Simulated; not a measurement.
**Run report: Ga3As3N, single-point calculation (part 1 of 2)**

Ga3As3N (slab, 7 atoms in the cell), computed with DFT, PBEsol, dispersion d3bjatm, plane waves, PAW, spin-polarised.

The structure derives from an entry of the Crystallography Open Database. Figures and captions count atoms from 1; the log counts them from 0 in places.

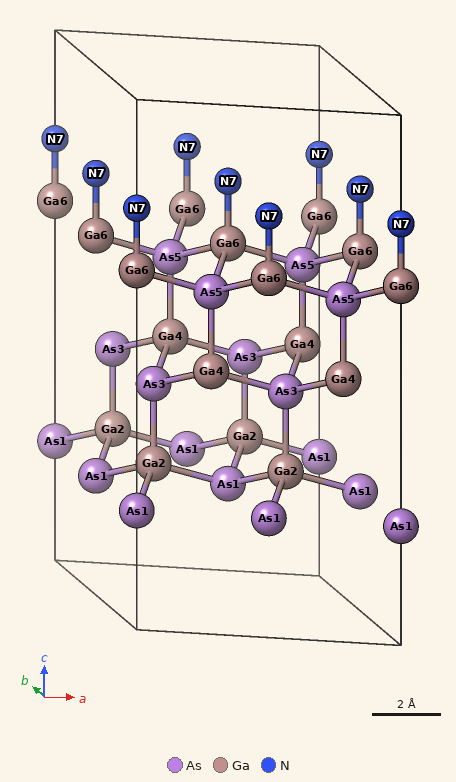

The structure as given in the input (ball-and-stick view of the 2 × 2 repeat of the cell, with the vacuum cut short, seen slightly off an axis; atoms are numbered from 1 in the order of the input). An atom can appear more than once, as a periodic image. Near neighbours in the periodic cell (some may lie outside the picture): As has 3 Ga at 2.45 Å; Ga has 4 As at 2.44 to 2.45 Å; As has 4 Ga at 2.44 to 2.46 Å; Ga has 3 As at 2.46 Å and 1 N at 1.91 Å; N has 1 Ga at 1.91 Å.

Summary:

- outcome: converged
- electrons treated: 89
- free energy: −26044.8868 eV
- Fermi energy: −1.054 eV
- gap on the k-point mesh: none (metallic)
- net moment of the cell: 1.93 μB
- integrated absolute moment: 2.20 μB
- largest force (length of the vector): 0.252 eV/Å
- hardware: 2 threads of Intel Xeon (Granite Rapids), 32 GiB of memory available, shared host
- wall time: 22 s (CPU time 43 s)
- peak memory: 0.8 GiB

Notes:

Settings chosen away from the usual ones: scf.eigensolver.kind set to davidson; hamiltonian.dispersion set to d3bjatm. Warnings of the run: the state was not tested for a lower one.

Input file:
```yaml
crystal:
  lattice:
    - [4.0010046536, 0.0, 0.0]
    - [-2.0005023268, 3.4649716707, 0.0]
    - [0.0, 0.0, 26.3503148948]
  atoms:
    - { symbol: As, position: [0.0, 0.0, 0.3225767903] }
    - { symbol: Ga, position: [0.3333333333, 0.6666666667, 0.3535707901] }
    - { symbol: As, position: [0.3333333333, 0.6666666667, 0.4465527895] }
    - { symbol: Ga, position: [0.6666666667, 0.3333333333, 0.4776977357] }
    - { symbol: As, position: [0.6666666667, 0.3333333333, 0.570344167] }
    - { symbol: Ga, position: [0.0, 0.0, 0.6027289837] }
    - { symbol: "N", position: [0.0, 0.0, 0.675046735], spin: 3.0 }
basis:
  ecutwfc: 420
kpoints:
  mp_grid: { grid: [9, 9, 1] }
hamiltonian:
  xc: pbesol
  dispersion: d3bjatm
scf:
  occupations: { method: gaussian, width: 0.05 }
  eigensolver: { kind: davidson }
output:
  forces: true
  eigenvalues: true
magnetization:
  spin_polarized: true
efield:
  axis: 3
  dipole_correction: true
  ramp_width: 0.04
```

Launch command:
```bash
dft run input.yaml --threads 2 --pin off --max-ram 5120MiB --backend cpu --events-out ev --progress --plain --runs-dir out
```

Log:
```
Engine: dft, x86_64-unknown-linux-gnu
Pseudopotentials: kind: paw
Pseudopotential: As, paw, valence charge 15, recommended cutoff 420 eV (normal), As.paw
Pseudopotential: Ga, paw, valence charge 13, recommended cutoff 420 eV (normal), Ga.paw
Pseudopotential: N, paw, valence charge 5, recommended cutoff 420 eV (normal), N.paw
Functional definition: PBEsol
  exchange = pbesol_x
  correlation = pbesol_c
Crystal: 7 atoms, lattice volume = 365.304 Å³
Basis set: ecut = 420 eV, 7193 PW (Γ), exchange–correlation on 54×54×360 points (8 copies of the dense FFT grid, shifted against one another)
Bands: 56, of which v1, the nominal top of the filled ones, is band 45 counted from 1 (44 counted from 0)
Symmetry: 6 space group operations
k-points: 12 of 81 (time reversal used)
Non-local potential: As, projectors of the file, l = 0: 2, l = 1: 2, l = 2: 3, l = 3: 1
Non-local potential: Ga, projectors of the file, l = 0: 2, l = 1: 2, l = 2: 3, l = 3: 1
Non-local potential: N, projectors of the file, l = 0: 2, l = 1: 2, l = 2: 1
PAW form: soft (Blöchl's): semilocal exchange-correlation on the pseudo side does not see the compensation charge
PAW frozen core: As, regenerated for the run's functional, and the local potential with it (the file was generated under x = pbe(κ = 0.804, μ = 0.2195149727645171), c = pbe(β = 0.06672455060314922))
PAW frozen core: Ga, regenerated for the run's functional, and the local potential with it (the file was generated under x = pbe(κ = 0.804, μ = 0.2195149727645171), c = pbe(β = 0.06672455060314922))
PAW frozen core: N, regenerated for the run's functional, and the local potential with it (the file was generated under x = pbe(κ = 0.804, μ = 0.2195149727645171), c = pbe(β = 0.06672455060314922))
PAW one-centre angular grid: As, 590 points (default); XC on 64 Gauss nodes
PAW one-centre angular grid: Ga, 590 points (default); XC on 64 Gauss nodes
PAW one-centre angular grid: N, 110 points (default); XC on 64 Gauss nodes
Initial density: superposition of atomic densities (neutral atoms: chi_scale 0, normalization atom)
Starting moments: Σ|m| = 3 μB on 1 of 7 sites
Initial wavefunctions: pseudopotential atomic-orbital guess
Functional: x = pbesol(κ = 0.804, μ = 0.12345679012345678), c = pbesol(β = 0.046)
iter 1 solved again at ethr=3.39e-3 eV; its pass at ethr=1.00e-1 eV (dr2=3.02e0 eV) is discarded
```
